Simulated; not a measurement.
## Magnetic state of hypothetical MgCr2Si2 from several starts

Does hypothetical MgCr2Si2 prefer parallel or opposed moments?

Main program and level: unnamed code; PBE; plane-wave spin-polarised DFT, collinear, default PAW files, relaxation of atoms and cell.

### Step 1. Starting point

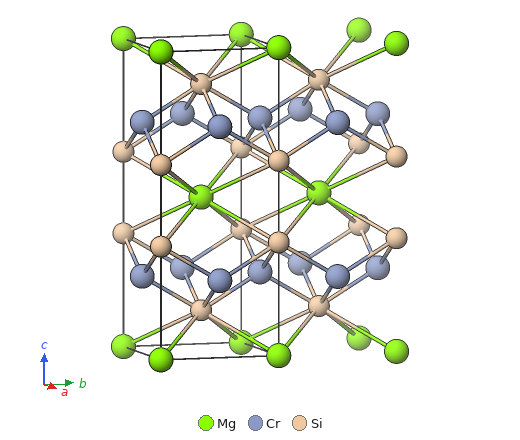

The starting structure, seen slightly off an axis (magnesium green, chromium light blue, silicon light orange). 1×2×1 cells are drawn. This picture shows the conventional cell, with its axes. Some periodic images of atoms are drawn too.

Structure file:

```cif
data_structure
_symmetry_space_group_name_H-M 'I4/mmm'
_symmetry_Int_Tables_number 139
_cell_length_a 3.8005
_cell_length_b 3.8005
_cell_length_c 9.5277
_cell_angle_alpha 90.000
_cell_angle_beta 90.000
_cell_angle_gamma 90.000
_cell_volume 137.62
loop_
_atom_site_label
_atom_site_type_symbol
_atom_site_symmetry_multiplicity
_atom_site_Wyckoff_symbol
_atom_site_fract_x
_atom_site_fract_y
_atom_site_fract_z
_atom_site_occupancy
Mg1 Mg 2 a 0.00000 0.00000 0.00000 1
Cr1 Cr 4 d 0.00000 0.50000 0.25000 1
Si1 Si 4 e 0.50000 0.50000 0.13254 1
```

### Step 2. Coarse relaxation

Lattice and positions are set free, within the symmetry that the program keeps.

input.yaml

```yaml
crystal:
  lattice:
    - [-1.900243, 1.900243, 4.76386]
    - [1.900243, -1.900243, 4.76386]
    - [1.900243, 1.900243, -4.76386]
  atoms:
    - { symbol: Mg, position: [0.0, 0.0, 0.0] }
    - { symbol: Cr, position: [0.75, 0.25, 0.5], spin: 2.5 }
    - { symbol: Cr, position: [0.25, 0.75, 0.5], spin: 2.5 }
    - { symbol: Si, position: [0.63254, 0.63254, 0.0] }
    - { symbol: Si, position: [0.36746, 0.36746, 0.0] }
magnetization:
  spin_polarized: true
kpoints:
  mp_grid: { grid: [12, 12, 12] }
hamiltonian:
  xc: pbe
scf:
  occupations: { method: fermi_dirac, width: 0.05 }
  lower_state_search: "off"
relax:
  adjacent_minimum: "off"
  f_tol: 0.05
  max_steps: 40
  cell: { stress_tol: 0.5 }
```

Run with:

```console
> dft run input.yaml --threads 2 --pin off --max-ram 5120MiB --backend cpu --events-out ev --progress --plain --runs-dir out
```

Numbers of over 12 decimals in the logs are rounded to 6 here.

Output:

```text
basis.fft_grid_basis auto: the FFT boxes are laid along the combinations [[1, 0, 1], [0, 1, 1], [0, 0, 1]] of the cell's own vectors, 3.800, 3.800 and 5.470 Å long. The dense box has 27×27×40 points. Along the cell's own vectors, as sized, it would have 40×40×40, 2.19 times as many. Of the 16 symmetry operations that the crystal satisfies within crystal.symmetry.tolerance (time reversal apart; of a slab, those that k [...]
Engine: dft, aarch64-unknown-linux-gnu
Pseudopotentials: kind: paw
Pseudopotential: Mg, paw, valence charge 10, recommended cutoff 420 eV (normal), Mg.paw
Pseudopotential: Cr, paw, valence charge 14, recommended cutoff 420 eV (normal), Cr.paw
Pseudopotential: Si, paw, valence charge 4, recommended cutoff 420 eV (normal), Si.paw
Functional definition: PBE
  parameter kappa = 0.804
  parameter beta = 0.066725
  exchange = pbe_x(kappa = kappa, mu = beta*pi^2/3)
  correlation = pbe_c(beta = beta)
Crystal: 5 atoms, lattice volume = 68.808 Å³
Basis set: ecut = 420 eV, 1323 PW (Γ), FFT grids on a1+a3, a2+a3, a3, exchange–correlation on 54×54×80 points (8 copies of the dense FFT grid, shifted against one another)
Bands: 31, of which v1, the nominal top of the filled ones, is band 23 counted from 1 (22 counted from 0)
Symmetry: 16 space group operations
Space group: I4/mmm (ITA 139), of the structure as read, at distance tolerance 4.1e-5 Å
Magnetic group: BNS 139.531 (UNI 1191), of the structure as read, at distance tolerance 4.1e-5 Å
k-points: 163 of 1728
Non-local potential: Mg, projectors of the file, l = 0: 3, l = 1: 2, l = 2: 1
Non-local potential: Cr, projectors of the file, l = 0: 3, l = 1: 2, l = 2: 3, l = 3: 1
Non-local potential: Si, projectors of the file, l = 0: 2, l = 1: 2, l = 2: 2
PAW form: soft (Blöchl's): semilocal exchange-correlation on the pseudo side does not see the compensation charge
PAW one-centre angular grid: Mg, 110 points (default); XC on 64 Gauss nodes
PAW one-centre angular grid: Cr, 590 points (default); XC on 64 Gauss nodes
PAW one-centre angular grid: Si, 110 points (default); XC on 64 Gauss nodes
Initial density: superposition of atomic densities (chi_scale 0.1, normalization cell, long waves kept (reshape's long-wave potential 0.01 eV rms))
Starting moments: Σ|m| = 5 μB on 2 of 5 sites
Initial wavefunctions: pseudopotential atomic-orbital guess
Functional: x = pbe(κ = 0.804, μ = 0.219515), c = pbe(β = 0.066725)
SCF iter   1: F=—  HF=-9953.981417 eV  |F-HF|=—  |Δ(HF+E_count)|=         —  Δρ=1.75e-1 (↑1.75e-1 ↓4.13e-2)  dr2=2.53e1  dr2_m=4.55e0  M=2.554 μB ∫|m|=2.714 μB  β_m=0.30  ethr=3.10e-3  ⟨swp⟩=6.0  Hψ=46222  notcnv=0
preconditioner: auto → Kerker (q_TF=auto, 2.551 Å⁻¹)  [metal: Δε(μ)=0.009 eV  Ē_g=7.186 eV  σ=0.050 eV  W_gap=0.04  n_scr=14 (ndim 8)  ℏωp=21.0 eV  f_vac=0.000  D(μ)=2.59/eV (n_scr^D=22)]
spin=Collinear: Kerker preconditioning applied to the charge; magnetization (m = ρ↑ − ρ↓) channel mixes plain (no charge-response kernel on spin).
SCF iter   2: F=—  HF=-9950.204957 eV  |F-HF|=—  |Δ(HF+E_count)|=    3.78e0  Δρ=4.93e-2 (↑4.93e-2 ↓3.96e-2)  dr2=2.50e0  dr2_m=8.82e-1  M=3.047 μB ∫|m|=3.324 μB  β_m=0.30  ethr=3.10e-3  ⟨swp⟩=3.1  Hψ=24241  notcnv=0  defer=386
SCF iter   3: F=—  HF=-9949.960585 eV  |F-HF|=—  |Δ(HF+E_count)|=   2.44e-1  Δρ=3.30e-2 (↑3.19e-2 ↓3.30e-2)  dr2=1.49e0  dr2_m=4.83e-1  M=2.974 μB ∫|m|=3.274 μB  β_m=0.30  ethr=3.10e-3  ⟨swp⟩=2.0  Hψ=14390  notcnv=0  defer=416
SCF iter   4: F=—  HF=-9949.662330 eV  |F-HF|=—  |Δ(HF+E_count)|=   2.98e-1  Δρ=2.42e-2 (↑2.24e-2 ↓2.42e-2)  dr2=9.90e-2  dr2_m=3.30e-1  M=2.832 μB ∫|m|=3.158 μB  β_m=0.30  ethr=3.10e-3  ⟨swp⟩=2.7  Hψ=15917  notcnv=0  defer=419
[...]
SCF 1 converged in 16 iterations: F = -9949.749383 eV  dr2 = 4.81e-8
[...]
relax step   1: F+E_penalty+E_count = -9949.74938285 eV  Δ(F+E_penalty+E_count) = +0.000e0 eV  max|allowed force component| = 3.680e0 eV/Å  Δτ_max = 0.0000 Å  P = +24.266 GPa  Ω = 68.808 Å³  (16 SCF iters, dr2 threshold 1.00e-7 eV, accepted)
[...]
relax step   2: F+E_penalty+E_count = -9950.65486853 eV  Δ(F+E_penalty+E_count) = -9.055e-1 eV  max|allowed force component| = 1.949e0 eV/Å  Δτ_max = 0.0662 Å  P = +6.664 GPa  Ω = 74.582 Å³  energy of the carried Pulay correction = -1.849e-3 eV  (10 SCF iters, dr2 threshold 5.00e-7 eV, accepted)
[...]
relax step   4: F+E_penalty+E_count = -9951.02194915 eV  Δ(F+E_penalty+E_count) = -3.443e-3 eV  max|allowed force component| = 8.380e-1 eV/Å  Δτ_max = 0.0524 Å  P = -2.551 GPa  Ω = 74.981 Å³  energy of the carried Pulay correction = -1.972e-3 eV  (9 SCF iters, dr2 threshold 5.00e-7 eV, accepted)
[...]
relax step   6: F+E_penalty+E_count = -9951.06034378 eV  Δ(F+E_penalty+E_count) = -2.693e-3 eV  max|allowed force component| = 2.887e-2 eV/Å  Δτ_max = 0.0004 Å  P = -0.143 GPa  Ω = 74.186 Å³  energy of the carried Pulay correction = -1.727e-3 eV  (8 SCF iters, dr2 threshold 5.00e-7 eV, accepted)
[...]
relax step   7: F+E_penalty+E_count = -9951.07134635 eV  Δ(F+E_penalty+E_count) = -1.100e-2 eV  max|allowed force component| = 2.789e-2 eV/Å  Δτ_max = 0.0000 Å  P = +0.126 GPa  Ω = 74.186 Å³  stress off target by 4.04e-1 GPa  SCF on the basis re-selected at this cell (its energy is not comparable with the rows above)  (7 SCF iters)
basis re-selected at this cell: Δ(F+E_penalty+E_count) = -1.100e-2 eV, ΔP = +0.269 GPa vs the last step (what re-selecting the basis moved, of the pressure what is left beyond the Pulay correction that the steps carried, after the strain that the cell walked since its last selection, with what the two solves' SCF thresholds leave and, on support functions, any second-order correction that the steps lacked; it is no m [...]
SCF converged after 7 iterations
Magnetization: 0.6981 μB (23.3491 up, 22.6509 down)
Absolute magnetization: 0.8583 μB (∫|ρ↑−ρ↓|, with the PAW one-centre terms)
Spin contamination: 0.0151 ħ² per cell (⟨S²⟩ above its minimum at these occupations)
Per-site moments (μB) at R_I (Å): [(-0.011577, 1.194111), (0.347404, 0.983748), (0.347404, 0.983748), (-0.011578, 0.962347), (-0.011578, 0.962347)]
Free energy (F): -9951.071346 eV
Harris-Foulkes:  -9951.071346 eV  (|F-HF|=3.62e-9)
Internal energy: -9951.043206 eV  (E = F + TS)
E sigma→0 (E₀):  -9951.057276 eV
Entropy (-TS):   -0.028140 eV (-5.628 meV/atom)
Fermi energy:    11.620614 eV
--- Per-component energies (eV) ---
  E_band       = -750.967898
  E_kinetic    = 847.887497
  E_local      = -5354.017416  (includes V_loc(G=0)·N_el)
  E_nonlocal   = 306.484799
  E_hartree    = 2226.685824
  E_xc         = -421.070095
  E_vxc        = -490.347900  (∫ρ·V_xc dr)
  E_paw        = -3709.508724  (= ΣΔE_a)
  E_vpaw       = -514.352334  (= ΣTr[D̂ρ^β])
  E_aug_tail   = 0.000623  (compensation charges beyond the density's cutoff)
  E_ewald      = -3847.505713
  E_smearing   = -0.028140  (= −TS)
  E_closure    = 0.000000  (closes the sum)
  Σ components = -9951.071346   (vs F -9951.071346, Δ=0.00e0)
--- Forces (eV/Å), atoms counted from 1 ---
  atom   1  Mg     0.00000000     0.00000000     0.00000000
  atom   2  Cr     0.00000000     0.00000000     0.00000000
  atom   3  Cr     0.00000000     0.00000000     0.00000000
  atom   4  Si     0.00000000     0.00000000    -0.02789489
  atom   5  Si     0.00000000     0.00000000     0.02789489
  max |Σ_I F_I| component: 1.04e-17 eV/Å
--- Stress (GPa, compression-positive) ---
       -0.012127       0.000000       0.000000
        0.000000      -0.012127       0.000000
        0.000000       0.000000       0.403696
  P = ⅓ Tr σ = 0.1265 GPa (1.265 kbar)
--- Relaxed structure (6 steps of the walk, 6 accepted, 1 SCFs on fresh bases) ---
  F+E_penalty+E_count = -9951.07134635 eV   max|allowed force component| = 2.789e-2 eV/Å   (the final SCF, on the basis selected at the relaxed cell)
  cell:  # Å, volume = 74.1862 Å³
    - [-1.873403, 1.873403, 5.284463]
    - [1.873403, -1.873403, 5.284463]
    - [1.873403, 1.873403, -5.284463]
  atoms:
    - { symbol: Mg, position: [8.73941791392765e-19, 8.739417913927651e-19, 0] }
    - { symbol: Cr, position: [0.75, 0.250000, 0.500000] }
    - { symbol: Cr, position: [0.250000, 0.75, 0.500000] }
    - { symbol: Si, position: [0.610369, 0.610369, 0] }
    - { symbol: Si, position: [0.389631, 0.389631, 0] }
```

It took 2.1 min on 2 threads of Arm Neoverse V2, shared host; peak memory 0.74 GiB.

The steps of the relaxation:

| step | energy less that of the first step (eV) | largest force component (eV/Å) | pressure (GPa) | volume (Å³) |
| --- | --- | --- | --- | --- |
| 1 | 0.0000 | 3.6796 | 24.27 | 68.81 |
| 2 | -0.9055 | 1.9488 | 6.66 | 74.58 |
| 3 | -1.2691 | 0.1578 | -2.46 | 76.19 |
| 4 | -1.2726 | 0.8380 | -2.55 | 74.98 |
| 5 | -1.3083 | 0.0252 | -1.20 | 74.80 |
| 6 | -1.3110 | 0.0289 | -0.14 | 74.19 |
| 7* | -1.3220 | 0.0279 | 0.13 | 74.19 |

Relaxation steps marked * repeat the geometry before them on a plane-wave basis chosen anew for their cell, so energy and pressure can jump there.

Forces are held to the 16 operations that the run works with; a distortion that breaks them can't arise in this run.

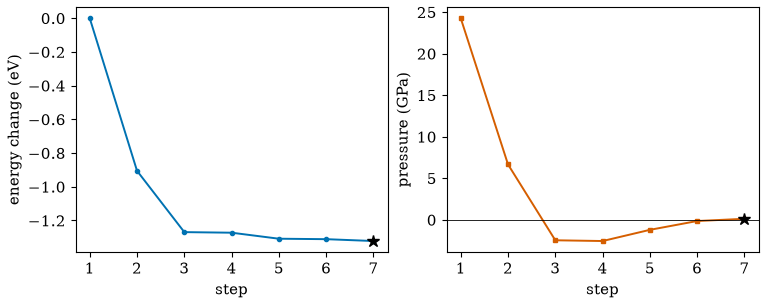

Energy and pressure along the relaxation. Stars mark steps on a basis chosen anew.

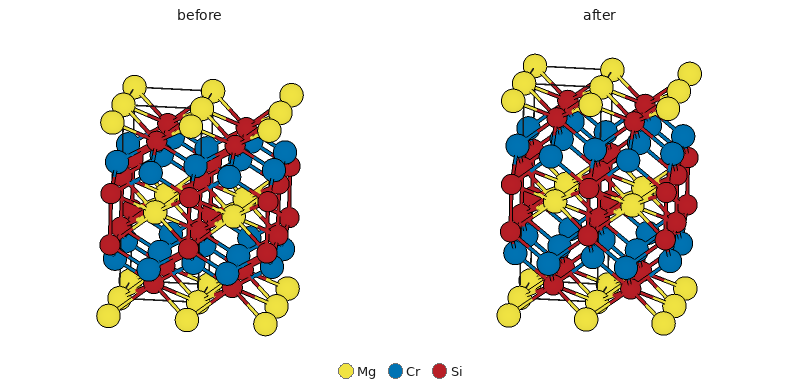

The structure before and after the relaxation, drawn at the same scale.

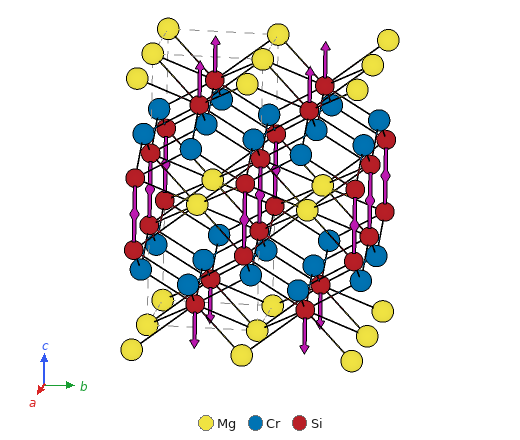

Displacements in the relaxation, exaggerated, measured against the changing cell; the longest in the cell stands for 0.23 Å. 2×2×1 conventional cells are drawn. Some periodic images of atoms are drawn too.

| conventional cell, symmetrised | before | after | change |
| --- | --- | --- | --- |
| a (Å) | 3.800 | 3.747 | -1.4 % |
| b (Å) | 3.800 | 3.747 | -1.4 % |
| c (Å) | 9.528 | 10.569 | +10.9 % |
| volume (Å³/atom) | 13.76 | 14.84 | +7.8 % |

The atoms that moved most (Å, as changes of fractional coordinates times the final cell):

| atom | dx | dy | dz | length |
| --- | --- | --- | --- | --- |
| Si4 | 0.000 | 0.000 | -0.234 | 0.234 |
| Si5 | 0.000 | 0.000 | 0.234 | 0.234 |

The relaxed structure:

```xyz
5
Lattice="-1.8734 1.8734 5.2845 1.8734 -1.8734 5.2845 1.8734 1.8734 -5.2845" Properties=species:S:1:pos:R:3 pbc="T T T"
Mg    0.0000    0.0000    0.0000
Cr    0.0000    1.8734    2.6422
Cr    1.8734    0.0000    2.6422
Si    0.0000    0.0000    6.4509
Si    0.0000    0.0000    4.1180
```

The relaxation ends with a largest force component of 0.028 eV/Å and a pressure of 0.13 GPa.

### Step 3. Relaxing the structure

This relaxation starts from the cell in which the run before ended, with a plane-wave basis chosen for that cell.

input.yaml

```yaml
crystal:
  lattice:
    - [-1.87340314, 1.87340314, 5.28446335]
    - [1.87340314, -1.87340314, 5.28446335]
    - [1.87340314, 1.87340314, -5.28446335]
  atoms:
    - { symbol: Mg, position: [0.0, 0.0, 0.0] }
    - { symbol: Cr, position: [0.75, 0.25, 0.5], spin: 2.5 }
    - { symbol: Cr, position: [0.25, 0.75, 0.5], spin: 2.5 }
    - { symbol: Si, position: [0.61036891, 0.61036891, 0.0] }
    - { symbol: Si, position: [0.38963109, 0.38963109, 0.0] }
magnetization:
  spin_polarized: true
kpoints:
  mp_grid: { grid: [16, 16, 16] }
hamiltonian:
  xc: pbe
scf:
  occupations: { method: fermi_dirac, width: 0.05 }
  lower_state_search: "off"
relax:
  adjacent_minimum: "off"
  f_tol: 0.01
  max_steps: 60
  cell: {}
```

Output:

```text
[...]
Crystal: 5 atoms, lattice volume = 74.186 Å³
Basis set: ecut = 420 eV, 1453 PW (Γ), FFT grids on a1+a3, a2+a3, a3, exchange–correlation on 54×54×80 points (8 copies of the dense FFT grid, shifted against one another)
Bands: 31, of which v1, the nominal top of the filled ones, is band 23 counted from 1 (22 counted from 0)
Symmetry: 16 space group operations
[...]
k-points: 349 of 4096
[...]
Starting moments: Σ|m| = 5 μB on 2 of 5 sites
[...]
SCF iter   1: F=—  HF=-9955.972449 eV  |F-HF|=—  |Δ(HF+E_count)|=         —  Δρ=1.96e-1 (↑1.96e-1 ↓3.96e-2)  dr2=3.81e1  dr2_m=6.12e0  M=1.698 μB ∫|m|=2.140 μB  β_m=0.30  ethr=3.10e-3  ⟨swp⟩=5.8  Hψ=97838  notcnv=0
[...]
SCF iter  19: F=-9951.071083 eV  HF=-9951.071083 eV  |F-HF|=1.39e-9  |Δ(HF+E_count)|=   8.57e-9  Δρ=1.49e-6 (↑1.49e-6 ↓3.59e-7)  dr2=1.73e-9  dr2_m=4.09e-10  M=0.706 μB ∫|m|=0.867 μB  ethr=1.12e-11  ⟨swp⟩=1.0  Hψ=61801  notcnv=0
SCF 1 converged in 19 iterations: F = -9951.071083 eV  dr2 = 1.73e-9
[...]
relax step   1: F+E_penalty+E_count = -9951.07108321 eV  Δ(F+E_penalty+E_count) = +0.000e0 eV  max|allowed force component| = 2.884e-2 eV/Å  Δτ_max = 0.0000 Å  P = +0.128 GPa  Ω = 74.186 Å³  (19 SCF iters, dr2 threshold 1.00e-7 eV, accepted)
[...]
relax step   2: F+E_penalty+E_count = -9951.07133942 eV  Δ(F+E_penalty+E_count) = -2.562e-4 eV  max|allowed force component| = 1.208e-2 eV/Å  Δτ_max = 0.0014 Å  P = +0.041 GPa  Ω = 74.194 Å³  energy of the carried Pulay correction = -1.860e-6 eV  (7 SCF iters, dr2 threshold 4.24e-7 eV, accepted)
[...]
relax step   4: F+E_penalty+E_count = -9951.07135800 eV  Δ(F+E_penalty+E_count) = -5.745e-6 eV  max|allowed force component| = 1.556e-3 eV/Å  Δτ_max = 0.0000 Å  P = -0.002 GPa  Ω = 74.205 Å³  stress off target by 5.54e-3 GPa  SCF on the basis re-selected at this cell (its energy is not comparable with the rows above)  (5 SCF iters)
[...]
SCF converged after 5 iterations
Magnetization: 0.7022 μB (23.3511 up, 22.6489 down)
Absolute magnetization: 0.8634 μB (∫|ρ↑−ρ↓|, with the PAW one-centre terms)
[...]
Per-site moments (μB) at R_I (Å): [(-0.011536, 1.193235), (0.349779, 0.984491), (0.349779, 0.984491), (-0.011872, 0.962849), (-0.011872, 0.962849)]
Free energy (F): -9951.071358 eV
[...]
Internal energy: -9951.042955 eV  (E = F + TS)
E sigma→0 (E₀):  -9951.057157 eV
Entropy (-TS):   -0.028403 eV (-5.681 meV/atom)
Fermi energy:    11.627705 eV
[...]
--- Forces (eV/Å), atoms counted from 1 ---
  atom   1  Mg     0.00000000     0.00000000     0.00000000
  atom   2  Cr     0.00000000     0.00000000     0.00000000
  atom   3  Cr     0.00000000     0.00000000     0.00000000
  atom   4  Si     0.00000000     0.00000000    -0.00155594
  atom   5  Si     0.00000000    -0.00000000     0.00155594
  max |Σ_I F_I| component: 2.17e-19 eV/Å
--- Stress (GPa, compression-positive) ---
       -0.000790       0.000000       0.000000
        0.000000      -0.000790       0.000000
        0.000000       0.000000      -0.005535
  P = ⅓ Tr σ = -0.0024 GPa (-0.024 kbar)
--- Relaxed structure (3 steps of the walk, 3 accepted, 1 SCFs on fresh bases) ---
[...]
cell:  # Å, volume = 74.2047 Å³
    - [-1.871571, 1.871571, 5.296132]
    - [1.871571, -1.871571, 5.296132]
    - [1.871571, 1.871571, -5.296132]
  atoms:
    - { symbol: Mg, position: [0, 0, 0] }
    - { symbol: Cr, position: [0.750000, 0.25, 0.500000] }
    - { symbol: Cr, position: [0.25, 0.750000, 0.500000] }
    - { symbol: Si, position: [0.610183, 0.610183, 0] }
    - { symbol: Si, position: [0.389817, 0.389817, 0] }
```

Run time: 2.9 min. Hardware: 2 threads; peak memory 1.2 GiB; 5.7 min of CPU time.

Step by step:

| step | energy less that of the first step (eV) | largest force component (eV/Å) | pressure (GPa) | volume (Å³) |
| --- | --- | --- | --- | --- |
| 1 | 0.0000 | 0.0288 | 0.13 | 74.19 |
| 2 | -0.0003 | 0.0121 | 0.04 | 74.19 |
| 3 | -0.0003 | 0.0015 | 0.00 | 74.20 |
| 4* | -0.0003 | 0.0016 | 0.00 | 74.20 |

Relaxation steps marked * repeat the geometry before them on a plane-wave basis chosen anew for their cell, so energy and pressure can jump there.

The run keeps the 16 symmetry operations that it works with, so distortions that break them were not tested.

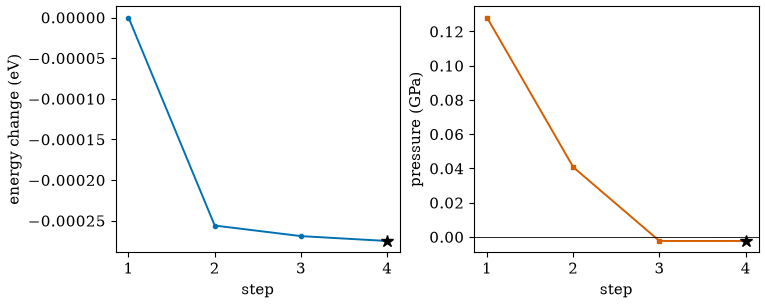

Energy and pressure along the relaxation. Stars mark steps on a basis chosen anew.

| conventional cell, symmetrised | before | after | change |
| --- | --- | --- | --- |
| a (Å) | 3.747 | 3.743 | -0.1 % |
| b (Å) | 3.747 | 3.743 | -0.1 % |
| c (Å) | 10.569 | 10.592 | +0.2 % |
| volume (Å³/atom) | 14.84 | 14.84 | +0.0 % |

Final coordinates:

```xyz
5
Lattice="-1.8716 1.8716 5.2961 1.8716 -1.8716 5.2961 1.8716 1.8716 -5.2961" Properties=species:S:1:pos:R:3 pbc="T T T"
Mg    0.0000    0.0000    0.0000
Cr    0.0000    1.8716    2.6481
Cr    1.8716    0.0000    2.6481
Si    0.0000    0.0000    6.4632
Si    0.0000    0.0000    4.1290
```

The cell grew by 0.0 % in volume.

(Continued in part 2 of 2.)

[Logs and program files are shortened in this print: banners, set-up blocks, solver, clock and traceback lines can be left out without a mark of their own.]

[Logs are printed without paths, hosts, clocks, repeated set-up lines and the standing remarks that a program may print on its own settings, such as how far it seeks lower states.]

[Hosts, paths, dates, database ids (printed as entryN), source tags and the programs' standing remarks are cut or masked in the printed files.]

[Where a cell is said to come from a database of computed structures, the database is the Materials Project.]
